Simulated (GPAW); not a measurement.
## BiTeI (P3m1): G0W0 with GPAW, start to end

Aim: the G0W0 gap of BiTeI (P3m1) on LDA, step by step.

Calculated with GPAW 26.7.0; LDA and many-body steps on it, plane waves.

**The experiments to reproduce.**

- Gap 0.38 eV: experimental band gap quoted from earlier work; bulk crystal (quoted in “Infrared and Raman spectroscopy measurements of a transition in the crystal structure and a closing of the energy gap of BiTeI under pressure”, 2013, arxiv:1305.5485).

This is a report of a sequence of runs, with most program output left out.

### 1. The starting structure

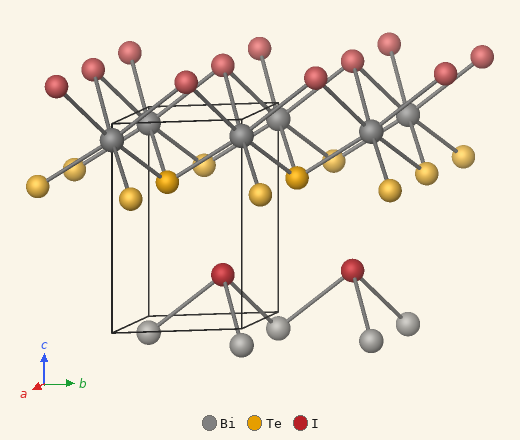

The cell as given, slightly off an axis (bismuth grey, tellurium orange, iodine red). 1×2×1 cells are drawn. Some periodic images of atoms are drawn too.

The lattice is a measured one from papers, the positions are the Materials Project's; both are kept fixed. Spin-orbit coupling is left out unless a step names it.

### 2. Ground state

This step: GPAW 26.7.0; DFT, LDA, plane waves, PAW.

The ground-state density comes first.

Contents of run.py:

```python
import json
import numpy as np
from gpaw.mpi import world
from ase import Atoms
from gpaw import GPAW, PW, FermiDirac

atoms = Atoms(['Bi', 'Te', 'I'],
    cell=[[4.3391000984, -0.0000000228, 0.0000000000],
      [-2.1695500294, 3.7577709262, 0.0000000000],
      [0.0000000000, 0.0000000000, 6.8540000000]],
    scaled_positions=[[0.0000000000, 0.0000000000, 0.9213350900],
      [0.6666666667, 0.3333333333, 0.6868790400],
      [0.3333333333, 0.6666666667, 0.2110858600]],
    pbc=(True, True, True))
calc = GPAW(mode=PW(450),
    xc='LDA',
    kpts={'size': (6, 6, 4), 'gamma': True},
    occupations=FermiDirac(0.001),
    nbands=-7,
    convergence={'density': 1e-6, 'bands': -3},
    maxiter=100,
    txt='gs.txt')
atoms.calc = calc
res = {'energy': atoms.get_potential_energy()}
kpts = calc.get_ibz_k_points()
res['kpts'] = kpts
res['eigenvalues'] = [calc.get_eigenvalues(kpt=k) for k in range(len(kpts))]
res['n_electrons'] = calc.get_number_of_electrons()
calc.write('gs.gpw')

if world.rank == 0:
    with open('result.json', 'w') as f:
        json.dump(res, f, default=lambda x: x.tolist())
```

On the command line:

```console
mpirun -n 4 gpaw python run.py
```

It took 11 s on 4 MPI ranks of Intel Xeon Platinum 8259CL at 2.50GHz (Skylake/Cascade Lake), shared host; peak memory 0.73 GiB; 45 s of CPU time.

This step gave:

| Property | Result |
| --- | --- |
| total energy | -12.21 eV |
| gap | 1.111 eV |
| k of the valence top | 0.1667, 0, 0.25 |
| k of the conduction bottom | 0, 0, 0.5 |
| least direct gap | 1.197 eV |

The gap is indirect, with the least direct gap 0.09 eV higher.

### 3. Bands along the symmetry lines

Levels along a band path, at the cheap level, show where the edges lie and whether the meshes to come will hold them.

Contents of run.py:

```python
import json
import numpy as np
from gpaw.mpi import world
from gpaw import GPAW

path = [[0.000000, 0.000000, 0.000000],
    [0.062500, 0.000000, 0.000000],
    [0.125000, 0.000000, 0.000000],
    [0.187500, 0.000000, 0.000000],
    [0.250000, 0.000000, 0.000000],
    [0.312500, 0.000000, 0.000000],
    [0.375000, 0.000000, 0.000000],
    [0.437500, 0.000000, 0.000000],
    [0.500000, 0.000000, 0.000000],
    [0.479167, 0.041667, 0.000000],
    [0.458333, 0.083333, 0.000000],
    [0.437500, 0.125000, 0.000000],
    [0.416667, 0.166667, 0.000000],
    [0.395833, 0.208333, 0.000000],
    [0.375000, 0.250000, 0.000000],
    [0.354167, 0.291667, 0.000000],
    [0.333333, 0.333333, 0.000000],
    [0.291667, 0.291667, 0.000000],
    [0.250000, 0.250000, 0.000000],
    [0.208333, 0.208333, 0.000000],
    [0.166667, 0.166667, 0.000000],
    [0.125000, 0.125000, 0.000000],
    [0.083333, 0.083333, 0.000000],
    [0.041667, 0.041667, 0.000000],
    [0.000000, 0.000000, 0.000000],
    [0.000000, 0.000000, 0.062500],
    [0.000000, 0.000000, 0.125000],
    [0.000000, 0.000000, 0.187500],
    [0.000000, 0.000000, 0.250000],
    [0.000000, 0.000000, 0.312500],
    [0.000000, 0.000000, 0.375000],
    [0.000000, 0.000000, 0.437500],
    [0.000000, 0.000000, 0.500000],
    [0.062500, 0.000000, 0.500000],
    [0.125000, 0.000000, 0.500000],
    [0.187500, 0.000000, 0.500000],
    [0.250000, 0.000000, 0.500000],
    [0.312500, 0.000000, 0.500000],
    [0.375000, 0.000000, 0.500000],
    [0.437500, 0.000000, 0.500000],
    [0.500000, 0.000000, 0.500000],
    [0.479167, 0.041667, 0.500000],
    [0.458333, 0.083333, 0.500000],
    [0.437500, 0.125000, 0.500000],
    [0.416667, 0.166667, 0.500000],
    [0.395833, 0.208333, 0.500000],
    [0.375000, 0.250000, 0.500000],
    [0.354167, 0.291667, 0.500000],
    [0.333333, 0.333333, 0.500000],
    [0.291667, 0.291667, 0.500000],
    [0.250000, 0.250000, 0.500000],
    [0.208333, 0.208333, 0.500000],
    [0.166667, 0.166667, 0.500000],
    [0.125000, 0.125000, 0.500000],
    [0.083333, 0.083333, 0.500000],
    [0.041667, 0.041667, 0.500000],
    [0.000000, 0.000000, 0.500000],
    [0.500000, 0.000000, 0.500000],
    [0.500000, 0.000000, 0.437500],
    [0.500000, 0.000000, 0.375000],
    [0.500000, 0.000000, 0.312500],
    [0.500000, 0.000000, 0.250000],
    [0.500000, 0.000000, 0.187500],
    [0.500000, 0.000000, 0.125000],
    [0.500000, 0.000000, 0.062500],
    [0.500000, 0.000000, 0.000000],
    [0.333333, 0.333333, 0.500000],
    [0.333333, 0.333333, 0.437500],
    [0.333333, 0.333333, 0.375000],
    [0.333333, 0.333333, 0.312500],
    [0.333333, 0.333333, 0.250000],
    [0.333333, 0.333333, 0.187500],
    [0.333333, 0.333333, 0.125000],
    [0.333333, 0.333333, 0.062500],
    [0.333333, 0.333333, 0.000000]]
calc = GPAW('gs.gpw').fixed_density(kpts=path,
    symmetry='off',
    nbands=24,
    convergence={'bands': 20},
    txt='bands.txt')
res = {}
kpts = calc.get_ibz_k_points()
res['kpts'] = kpts
res['eigenvalues'] = [calc.get_eigenvalues(kpt=k) for k in range(len(kpts))]
res['n_electrons'] = calc.get_number_of_electrons()

if world.rank == 0:
    with open('result.json', 'w') as f:
        json.dump(res, f, default=lambda x: x.tolist())
```

On the command line:

```console
mpirun -n 4 gpaw python run.py
```

The job ended after 20 s (4 MPI ranks; peak memory 0.87 GiB; 81 s of CPU time).

This step gave:

```yaml
gap: 1.081 eV
k_of_the_valence_top: 0.0417, 0.0417, 0.5
k_of_the_conduction_bottom: 0, 0, 0.5
least_direct_gap: 1.197 eV
```

The gap is 1.081 eV, −0.030 eV from the run before at this level.

Electronic bands along the path, in eV, zero at the top of the highest filled band:

| point | band 11 | band 12 | band 13 | band 14 | band 15 | band 16 | band 17 | band 18 |
| --- | --- | --- | --- | --- | --- | --- | --- | --- |
| Γ | -1.48 | -0.89 | -0.89 | -0.60 | 1.36 | 2.15 | 2.15 | 5.93 |
| M | -2.91 | -2.10 | -0.89 | -0.53 | 1.69 | 2.87 | 4.23 | 4.40 |
| K | -3.24 | -2.07 | -1.86 | -1.11 | 3.70 | 4.00 | 4.04 | 5.85 |
| Γ | -1.48 | -0.89 | -0.89 | -0.60 | 1.36 | 2.15 | 2.15 | 5.93 |
| A | -1.55 | -0.73 | -0.73 | -0.12 | 1.08 | 1.91 | 1.91 | 5.72 |
| L | -2.58 | -1.63 | -1.28 | -1.00 | 2.48 | 2.64 | 3.49 | 4.88 |
| H | -3.70 | -1.03 | -0.75 | -0.32 | 2.32 | 2.76 | 3.23 | 6.54 |
| A | -1.55 | -0.73 | -0.73 | -0.12 | 1.08 | 1.91 | 1.91 | 5.72 |
| jump to L | -2.58 | -1.63 | -1.28 | -1.00 | 2.48 | 2.64 | 3.49 | 4.88 |
| M | -2.91 | -2.10 | -0.89 | -0.53 | 1.69 | 2.87 | 4.23 | 4.40 |
| jump to H | -3.70 | -1.03 | -0.75 | -0.32 | 2.32 | 2.76 | 3.23 | 6.54 |
| K | -3.24 | -2.07 | -1.86 | -1.11 | 3.70 | 4.00 | 4.04 | 5.85 |

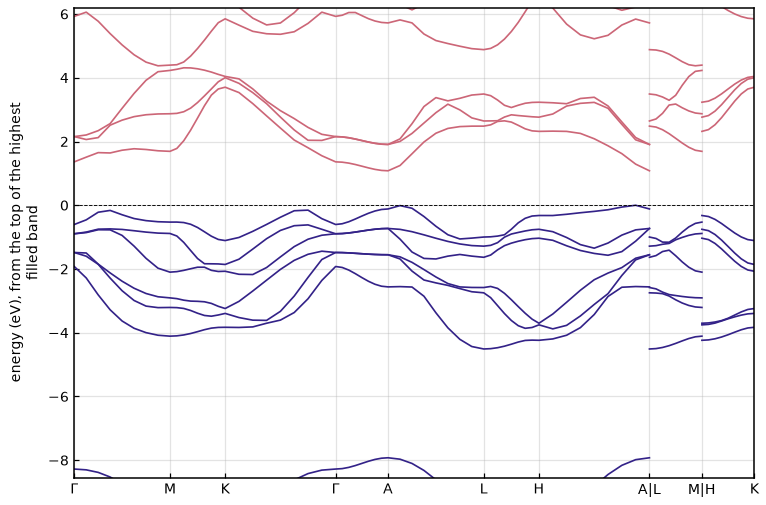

Electronic bands along the path; lines of filled and empty bands in two colours.

### 4. Empty states on the mesh, 3×3×4 mesh, 263 bands

The sums over transitions need many empty states on a uniform mesh; this step solves for them.

Contents of run.py:

```python
import json
import numpy as np
from gpaw.mpi import world
from gpaw import GPAW

calc = GPAW('gs.gpw').fixed_density(kpts={'size': (3, 3, 4), 'gamma': True},
    parallel={'domain': 1, 'band': 1},
    txt='nscf.txt')
calc.diagonalize_full_hamiltonian(nbands=263)
calc.write('full.gpw', mode='all')
res = {}
kpts = calc.get_ibz_k_points()
res['kpts'] = kpts
res['eigenvalues'] = [calc.get_eigenvalues(kpt=k) for k in range(len(kpts))]
res['n_electrons'] = calc.get_number_of_electrons()

if world.rank == 0:
    with open('result.json', 'w') as f:
        json.dump(res, f, default=lambda x: x.tolist())
```

On the command line:

```console
mpirun -n 4 gpaw python run.py
```

It took 38 s on 4 MPI ranks; peak memory 2.6 GiB; 2.5 min of CPU time.

This step gave:

* gap: 1.197 eV
* k of the valence top: 0, 0, 0.5
* k of the conduction bottom: 0, 0, 0.5
* least direct gap: 1.197 eV
* k points computed: 10
* lowest point of the top converged band, above the valence top: 89.9115 eV

On this mesh the gap is 1.197 eV. The earlier step found 1.111 eV, so this mesh misses an edge.

### 5. Screening and self-energy, 3×3×4 mesh, 253 bands, screening to 100 eV

Now the one-shot GW correction: screening in the RPA, then the self-energy of the levels asked for.

This step: G0W0 on LDA, plane waves, PAW.

Contents of run.py:

```python
import json
import numpy as np
from gpaw.mpi import world
from gpaw.response.g0w0 import G0W0

gw = G0W0('full.gpw',
    filename='gw',
    kpts=[0, 2],
    bands=(12, 16),
    ecut=100,
    nbands=253,
    integrate_gamma='WS',
    ppa=True)
gw.calculate()
res = {mode: {k: v for k, v in r.items() if k != 'sigma_eskwn'}
       for mode, r in gw.all_results.items()}

if world.rank == 0:
    with open('result.json', 'w') as f:
        json.dump(res, f, default=lambda x: x.tolist())
```

On the command line:

```console
mpirun -n 4 gpaw python run.py
```

The job ended after 2.5 min (4 MPI ranks; peak memory 1.7 GiB; 10 min of CPU time).

Numbers from this step:

```
G0W0 gap on the points computed              : 1.701 eV
least direct G0W0 gap on the computed points : 1.701 eV
Z at the valence top                         : 0.7861
Z at the conduction bottom                   : 0.7965
starting gap on the mesh                     : 1.197 eV
k of the valence top                         : 0, 0, 0.5
k of the conduction bottom                   : 0, 0, 0.5
```

The gap on the mesh goes from 1.20 eV to 1.70 eV, a correction of +0.50 eV. The start differs from the 1.11 eV found before because the two sample other k points.

Limits: finite bands, cutoff and mesh; no spin-orbit coupling; coarse k mesh. v1 is the top filled band, c1 the lowest empty one. The levels before and after the correction (eV, zero at the valence-band top of each column):

|  | conduction bottom | valence top |
| --- | --- | --- |
| Kohn-Sham | 1.20 | 0.00 |
| G0W0 | 1.70 | 0.00 |

|  | level | energy (eV) |
| --- | --- | --- |
| Kohn-Sham | (0 0 0.5) v2 | -0.612 |
| Kohn-Sham | (0 0 0.5) v1 | 0.000 |
| Kohn-Sham | (0 0 0.5) c1 | 1.197 |
| Kohn-Sham | (0 0 0.5) c2 | 2.023 |
| G0W0 | (0 0 0.5) v2 | -0.867 |
| G0W0 | (0 0 0.5) v1 | 0.000 |
| G0W0 | (0 0 0.5) c1 | 1.701 |
| G0W0 | (0 0 0.5) c2 | 2.489 |

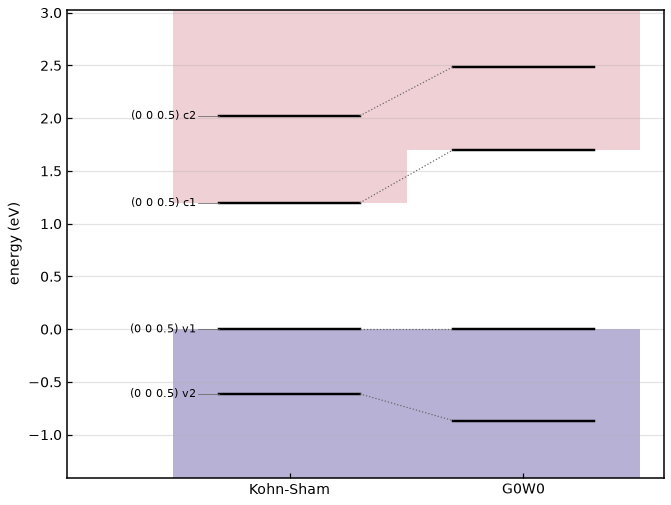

Levels before and after the correction. Shaded: valence and conduction bands.

### 6. Where the time went

Times are wall times on 4 MPI ranks of Intel Xeon Platinum 8259CL at 2.50GHz (Skylake/Cascade Lake), shared host, good to a factor of about two.

| step | time | share | memory (GiB) |
| --- | --- | --- | --- |
| ground state | 11 s | 5 % | 0.73 |
| bands along the symmetry lines | 20 s | 9 % | 0.87 |
| empty states on the mesh | 38 s | 17 % | 2.6 |
| screening and self-energy | 2.5 min | 68 % | 1.7 |

### 7. Results

```yaml
lda_gap: 1.08 eV, indirect
g0w0_gap_on_the_mesh: 1.70 eV
g0w0_gap_over_the_zone_rigid_shift: 1.59 eV
gw_settings: 3×3×4 mesh, 253 bands, screening to 100 eV, Godby-Needs plasmon pole
known_limits: not at the basis limit; no spin-orbit coupling; coarse k mesh
```

G0W0 moves the gap on the mesh from 1.20 eV to 1.70 eV (+0.50 eV), with Z of 0.79 and 0.80 at the edges. The mesh misses the band edges by 0.12 eV in all; a rigid shift gives 1.59 eV for the zone. Only 2 of the mesh's irreducible points were corrected, so a valley elsewhere could overtake. The dearest step here is «screening and self-energy». Against experiment, by G0W0@LDA: the gap of 1.59 eV lies +1.21 eV from the measured 0.38 eV (kind not stated, quoted 2013). The calculation has static nuclei and no excitons; a measured gap holds zero-point and thermal motion, which mostly lowers it. A miss this large is more than these effects usually give: tightly bound excitons can cover part of it, absorption edges can read low, one-shot GW can overshoot, and the runs shown don't tell these apart. Bands and cutoff are finite, so the gap is not at the basis limit. The miss can reach some tenths of an eV and take either sign; the mesh is an error of its own. These stock PAW sets were not made for GW; the filled d or f shell of I and Te lies in the frozen core, which bears on start and correction. In the G0W0 run levels were corrected at 2 k points alone, so a gap called «on the mesh» is the least over those, and an edge elsewhere would be missed. A denser mesh or path gives a starting gap of 1.08 eV: the GW mesh misses a band edge, so its gaps are not the fundamental one. The 3×3×4 mesh is coarse for this cell, which bears on the long-range parts of exchange and screening. Where an edge is built on 6p states of lead, bismuth or thallium, scalar-relativistic gaps usually stand too wide, by a few tenths to over one eV. The many-body steps are scalar-relativistic: spin-orbit coupling is not in them.

[Paths, hosts, dates, memory and timing lines, banners, echoed tables and standing remarks are left out of the program output.]

[Logs are printed without paths, hosts, clocks, repeated set-up lines and the standing remarks that a program may print on its own settings, such as how far it seeks lower states.]

[Runs of the session that timed out or met a known fault of the program may be left out.]

[Hosts, paths, dates, database ids (printed as entryN), source tags and the programs' standing remarks are cut or masked in the printed files.]
